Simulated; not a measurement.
# TiO2: Y on a Ti site, part 3 of 3

What does Y on a Ti site do to the electrons of TiO2? The defect is relaxed in a supercell and its densities are compared with the perfect crystal's.

DFT PBE, scalar-relativistic, plane waves, PAW.

### Step 5. Energy-resolved densities of the defect cell

File input.yaml:

```yaml
crystal:
  lattice:
    - [-4.5922, -4.5922, 2.9574]
    - [-4.5922, 4.5922, 2.9574]
    - [-9.1844, 0.0, -5.9148]
  atoms:
    - { symbol: "Y", position: [0.0103925963, -0.0316959183, -0.0111466789] }
    - { symbol: Ti, position: [0.2478023295, 0.2596366383, 0.7407560124] }
    - { symbol: Ti, position: [0.504435522, 0.5065288184, 0.0037241694] }
    - { symbol: Ti, position: [0.5048413007, 0.4978337394, 0.4949075796] }
    - { symbol: Ti, position: [0.7547511883, 0.7371222188, 0.2565006378] }
    - { symbol: Ti, position: [0.7400303612, 0.7573740539, 0.7504983784] }
    - { symbol: Ti, position: [-0.0030773915, 0.0045435611, 0.5024984073] }
    - { symbol: Ti, position: [0.2479632437, 0.257005198, 0.2521225943] }
    - { symbol: Ti, position: [0.0082174807, 0.4878342716, -0.0040411983] }
    - { symbol: Ti, position: [0.2494742694, 0.7462117483, 0.7464707044] }
    - { symbol: Ti, position: [0.4994511084, 0.0011466597, 0.4968981367] }
    - { symbol: Ti, position: [0.4972754892, 0.0086992022, 0.0058687669] }
    - { symbol: Ti, position: [0.7316931137, 0.2568650597, 0.750890179] }
    - { symbol: Ti, position: [0.756702191, 0.234758041, 0.2460712197] }
    - { symbol: Ti, position: [-0.0018328921, 0.5049958997, 0.5037963256] }
    - { symbol: Ti, position: [0.2566464175, 0.7571167537, 0.2551137565] }
    - { symbol: O, position: [0.7559291696, 0.0896585259, 0.9181067412] }
    - { symbol: O, position: [0.0179248921, 0.3306644516, 0.673652643], spin: 0.01 }
    - { symbol: O, position: [0.2679129816, 0.5914271037, 0.9265805766] }
    - { symbol: O, position: [0.2716421535, 0.5733050291, 0.427248959], spin: 0.01 }
    - { symbol: O, position: [0.5263201987, 0.8277670655, 0.1767278834], spin: 0.01 }
    - { symbol: O, position: [0.5298441052, 0.824599338, 0.6700263297], spin: 0.01 }
    - { symbol: O, position: [0.7732975281, 0.0721727849, 0.4250240784], spin: 0.01 }
    - { symbol: O, position: [0.0256812464, 0.3100359046, 0.1732559834], spin: 0.01 }
    - { symbol: O, position: [0.2077754916, 0.991177886, 0.7919490421], spin: 0.01 }
    - { symbol: O, position: [0.4299083427, 0.2291740283, 0.5702105922], spin: 0.01 }
    - { symbol: O, position: [0.671348764, 0.4851095008, 0.8258121802] }
    - { symbol: O, position: [0.6719261568, 0.4676295419, 0.3296094314] }
    - { symbol: O, position: [0.9061139856, 0.6815433714, 0.0990290999], spin: 0.01 }
    - { symbol: O, position: [0.9271975291, 0.7291584111, 0.5798450193], spin: 0.01 }
    - { symbol: O, position: [0.1752278462, 0.9783004016, 0.329209917], spin: 0.01 }
    - { symbol: O, position: [0.4201166415, 0.2346155187, 0.0751687042], spin: 0.01 }
    - { symbol: O, position: [0.976628781, 0.6900988886, 0.8310145673], spin: 0.01 }
    - { symbol: O, position: [0.2297267493, 0.9240275395, 0.5707210182], spin: 0.02 }
    - { symbol: O, position: [0.4759439376, 0.172039651, 0.3254731987], spin: 0.01 }
    - { symbol: O, position: [0.4705845841, 0.1805498725, 0.825342653], spin: 0.01 }
    - { symbol: O, position: [0.7277822863, 0.4301382614, 0.5741696062] }
    - { symbol: O, position: [0.7278507917, 0.4126156105, 0.0743822293] }
    - { symbol: O, position: [0.9801191576, 0.6767662869, 0.3299045473], spin: 0.01 }
    - { symbol: O, position: [0.239892109, 0.9202491514, 0.08531819] }
    - { symbol: O, position: [0.0855439603, 0.2867339709, 0.9120198471] }
    - { symbol: O, position: [0.3300049632, 0.5287738586, 0.669843967], spin: 0.01 }
    - { symbol: O, position: [0.5761534726, 0.775271217, 0.9257392724] }
    - { symbol: O, position: [0.571807137, 0.7689914569, 0.4276792466], spin: 0.01 }
    - { symbol: O, position: [0.8138302315, 0.0102407234, 0.1865999851], spin: 0.01 }
    - { symbol: O, position: [0.8241448393, 0.0280887132, 0.6732223142], spin: 0.01 }
    - { symbol: O, position: [0.0735717891, 0.2755476414, 0.4238403846], spin: 0.01 }
    - { symbol: O, position: [0.3258779545, 0.5225216803, 0.1766257843] }
magnetization:
  spin_polarized: true
basis:
  ecutwfc: 420
  fft_grid_basis: typed
kpoints:
  mp_grid: { grid: [2, 2, 1] }
hamiltonian:
  xc: pbe
  pseudopotentials: { kind: paw }
scf:
  occupations: { method: gaussian, width: 0.05 }
  n_extra_bands: 18
output:
  forces: true
  stress: false
  eigenvalues: true
  bader: false
  write_density: false
  volumetric_format: npy
  populations: true
  band_densities:
    - { e_range: [-0.25, 0.25] }
    - { e_range: [-1.2, 0.0] }
    - { e_range: [0.0, 1.2] }
  dos:
    e_range: [-30, 8]
    de: 0.02
    method: { smearing: { sigma: 0.03, scheme: gaussian } }
    projected: { site_lists: { O: [O], Ti: [Ti], "Y": ["Y"] } }
checkpoint:
  read: start.run
  write: ck
  compress: false
  write_wavefunctions: false
  write_every: 100000
```

Started as:

```sh
$ dft run input.yaml --threads 4 --pin off --max-ram 10240MiB --backend cpu --events-out ev --progress --plain --runs-dir out
```

The program printed, cut to the lines that bear on the results:

```text
Warning: the band count 210 (scf.n_extra_bands) hosts the net moment |M| = 0.2300 μB (N_el = 383) but caps the reachable moment at 2·n_bands − N_el = 37.0000 μB, below the 240 bands that the automatic rule leaves for it — a moment growing past the seed, or the majority channel's smearing [...]
Warning: checkpoint.read: spin seed differs: saved 799dabc82c81…, current 2e430e19b0d0…; the loaded state replaces the seed-built initial guess (but the starting_ns of a DFT+U solve that opens without the state's occupation matrices), so the run may converge into the producing seed's [...]
Warning: RAYON_NUM_THREADS=4 ignored (pool sized by the plan → 4); use --threads N
[...]
    36      O      6.6437     0.0051
    37      O      6.6301     0.0058
    38      O      6.6436     0.0107
    39      O      6.5961     0.0044
    40      O      6.6053     0.0054
    41      O      6.6514     0.0062
    42      O      6.6404     0.0054
    43      O      6.6379     0.0122
    44      O      6.5884     0.0103
    45      O      6.6411     0.0070
    46      O      6.6370     0.0091
    47      O      6.6391     0.0043
  spilling = 0.003217 (of n_electrons = 383.000000)
--- Band densities, each state counted as filled ---
  window                                       electrons  max residual (eV)  cut levels
  e_range: [-0.25, 0.25]             2.250000 + 2.500000             2.4e-6           0
  e_range: [-1.2, 0]               20.750000 + 20.500000             3.0e-6           0
  e_range: [0, 1.2]                  0.250000 + 0.500000             2.1e-6           0
```

Run time: 2.5 min. Hardware: 4 threads of Arm Neoverse N1, shared host; peak memory 3 GiB.

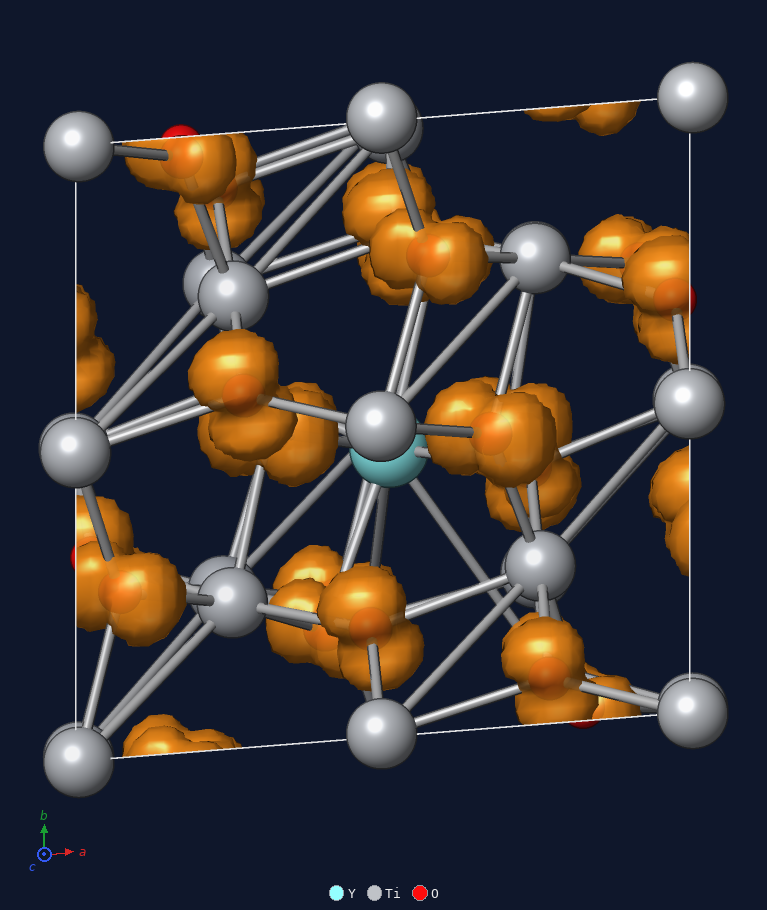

Density of the Kohn–Sham states between −0.25 and +0.25 eV from the Fermi level, scaled to one electron: orange surface at 0.01 1/Å³, in the supercell (defect at the centre) seen along the c axis.

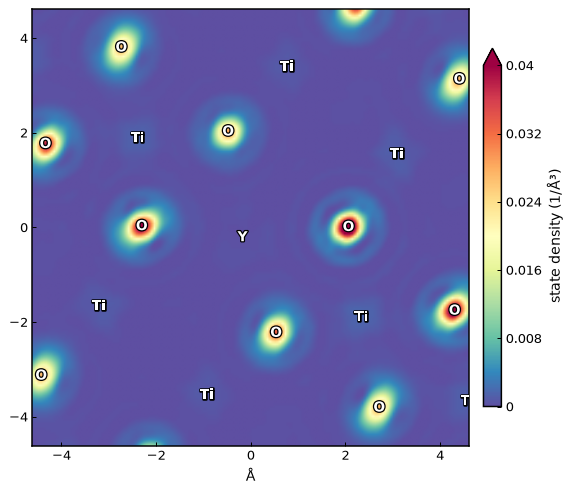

The same field as a map on a plane through the defect site (centre) and two of its neighbours.

Describe this state.

- The state is spread through the supercell, as for a shallow or band-like state: about 20 % lies on the atoms within 3.2 Å of the site, which are 20 % of all atoms.
- Its character is O 2p (over 95 %).
- The perfect supercell's gap is 1.9 eV at this level.

### Step 6. The defect with charge -1

File input.yaml:

```yaml
crystal:
  lattice:
    - [-4.5922, -4.5922, 2.9574]
    - [-4.5922, 4.5922, 2.9574]
    - [-9.1844, 0.0, -5.9148]
  atoms:
    - { symbol: "Y", position: [0.0103925963, -0.0316959183, -0.0111466789], spin: 0.2 }
    - { symbol: Ti, position: [0.2478023295, 0.2596366383, 0.7407560124] }
    - { symbol: Ti, position: [0.504435522, 0.5065288184, 0.0037241694] }
    - { symbol: Ti, position: [0.5048413007, 0.4978337394, 0.4949075796] }
    - { symbol: Ti, position: [0.7547511883, 0.7371222188, 0.2565006378] }
    - { symbol: Ti, position: [0.7400303612, 0.7573740539, 0.7504983784] }
    - { symbol: Ti, position: [-0.0030773915, 0.0045435611, 0.5024984073] }
    - { symbol: Ti, position: [0.2479632437, 0.257005198, 0.2521225943] }
    - { symbol: Ti, position: [0.0082174807, 0.4878342716, -0.0040411983] }
    - { symbol: Ti, position: [0.2494742694, 0.7462117483, 0.7464707044] }
    - { symbol: Ti, position: [0.4994511084, 0.0011466597, 0.4968981367] }
    - { symbol: Ti, position: [0.4972754892, 0.0086992022, 0.0058687669] }
    - { symbol: Ti, position: [0.7316931137, 0.2568650597, 0.750890179] }
    - { symbol: Ti, position: [0.756702191, 0.234758041, 0.2460712197] }
    - { symbol: Ti, position: [-0.0018328921, 0.5049958997, 0.5037963256] }
    - { symbol: Ti, position: [0.2566464175, 0.7571167537, 0.2551137565] }
    - { symbol: O, position: [0.7559291696, 0.0896585259, 0.9181067412], spin: 0.2 }
    - { symbol: O, position: [0.0179248921, 0.3306644516, 0.673652643] }
    - { symbol: O, position: [0.2679129816, 0.5914271037, 0.9265805766] }
    - { symbol: O, position: [0.2716421535, 0.5733050291, 0.427248959] }
    - { symbol: O, position: [0.5263201987, 0.8277670655, 0.1767278834] }
    - { symbol: O, position: [0.5298441052, 0.824599338, 0.6700263297] }
    - { symbol: O, position: [0.7732975281, 0.0721727849, 0.4250240784] }
    - { symbol: O, position: [0.0256812464, 0.3100359046, 0.1732559834] }
    - { symbol: O, position: [0.2077754916, 0.991177886, 0.7919490421], spin: 0.2 }
    - { symbol: O, position: [0.4299083427, 0.2291740283, 0.5702105922] }
    - { symbol: O, position: [0.671348764, 0.4851095008, 0.8258121802] }
    - { symbol: O, position: [0.6719261568, 0.4676295419, 0.3296094314] }
    - { symbol: O, position: [0.9061139856, 0.6815433714, 0.0990290999], spin: 0.2 }
    - { symbol: O, position: [0.9271975291, 0.7291584111, 0.5798450193] }
    - { symbol: O, position: [0.1752278462, 0.9783004016, 0.329209917] }
    - { symbol: O, position: [0.4201166415, 0.2346155187, 0.0751687042] }
    - { symbol: O, position: [0.976628781, 0.6900988886, 0.8310145673] }
    - { symbol: O, position: [0.2297267493, 0.9240275395, 0.5707210182] }
    - { symbol: O, position: [0.4759439376, 0.172039651, 0.3254731987] }
    - { symbol: O, position: [0.4705845841, 0.1805498725, 0.825342653] }
    - { symbol: O, position: [0.7277822863, 0.4301382614, 0.5741696062] }
    - { symbol: O, position: [0.7278507917, 0.4126156105, 0.0743822293] }
    - { symbol: O, position: [0.9801191576, 0.6767662869, 0.3299045473] }
    - { symbol: O, position: [0.239892109, 0.9202491514, 0.08531819], spin: 0.2 }
    - { symbol: O, position: [0.0855439603, 0.2867339709, 0.9120198471], spin: 0.2 }
    - { symbol: O, position: [0.3300049632, 0.5287738586, 0.669843967] }
    - { symbol: O, position: [0.5761534726, 0.775271217, 0.9257392724] }
    - { symbol: O, position: [0.571807137, 0.7689914569, 0.4276792466] }
    - { symbol: O, position: [0.8138302315, 0.0102407234, 0.1865999851], spin: 0.2 }
    - { symbol: O, position: [0.8241448393, 0.0280887132, 0.6732223142] }
    - { symbol: O, position: [0.0735717891, 0.2755476414, 0.4238403846] }
    - { symbol: O, position: [0.3258779545, 0.5225216803, 0.1766257843] }
magnetization:
  spin_polarized: true
total_charge: -1
basis:
  ecutwfc: 420
  fft_grid_basis: typed
kpoints:
  mp_grid: { grid: [2, 2, 1] }
hamiltonian:
  xc: pbe
  pseudopotentials: { kind: paw }
scf:
  occupations: { method: gaussian, width: 0.05 }
output:
  forces: true
  stress: false
  eigenvalues: true
  bader: true
  write_density: true
  volumetric_format: npy
  populations: true
```

Started as:

```sh
$ dft run input.yaml --threads 4 --pin off --max-ram 10240MiB --backend cpu --events-out ev --progress --plain --runs-dir out
```

The program printed, cut to the lines that bear on the results:

```text
Warning: RAYON_NUM_THREADS=4 ignored (pool sized by the plan → 4); use --threads N
[...]
Pseudopotentials: kind: paw
Pseudopotential: Y, paw, valence charge 11, recommended cutoff 420 eV (normal), Y.paw
Pseudopotential: Ti, paw, valence charge 12, recommended cutoff 420 eV (normal), Ti.paw
Pseudopotential: O, paw, valence charge 6, recommended cutoff 420 eV (normal), O.paw
Functional definition: PBE
[...]
Crystal: 48 atoms, lattice volume = 498.932 Å³
Basis set: ecut = 420 eV, 9765 PW (Γ), exchange–correlation on 96×96×150 points (8 copies of the dense FFT grid, shifted against one another)
[...]
WARN: the starting moments were not kept: the SCF closed with an absolute magnetisation of 8.6e-6 μB, where they sum to 1.4 μB in size (7 sites). That is at most 0.1 of that sum. Measured as dr2_m measures the in/out step, that magnetisation stands 2.6e-12 eV from none, at or under the [...]
    34      O     -1.1493     0.0020     0.0000
    35      O     -1.1496     0.0021     0.0000
    36      O     -1.1636     0.0021     0.0000
    37      O     -1.1512     0.0020     0.0000
    38      O     -1.1659     0.0019     0.0000
    39      O     -1.1761     0.0025     0.0000
    40      O     -1.1708     0.0025     0.0000
    41      O     -1.1717     0.0021     0.0000
    42      O     -1.1561     0.0020     0.0000
    43      O     -1.1580     0.0020     0.0000
    44      O     -1.1580     0.0025     0.0000
    45      O     -1.1579     0.0020     0.0000
    46      O     -1.1545     0.0020     0.0000
    47      O     -1.1536     0.0020     0.0000
  estimated error of the sums over rays = 6.0e-4 e
```

It took 4.7 min on 4 threads of Arm Neoverse N1, shared host; peak memory 2.6 GiB.

### Step 7. What came out

The summary covers parts 1 to 3.

| quantity | value |
| --- | --- |
| gap of the perfect supercell on its mesh | 1.89 eV |
| neutral defect | moment 0.22 μB, largest force 0.01 eV/Å |
| charge -1 | moment 0.00 μB, largest force 0.24 eV/Å |

In words: The state is spread through the supercell, as for a shallow or band-like state: about 20 % lies on the atoms within 3.2 Å of the site, which are 20 % of all atoms. Its character is O 2p (over 95 %). The supercell is small: defect states overlap with their copies. A semilocal functional narrows the host's gap and tends to spread defect states.
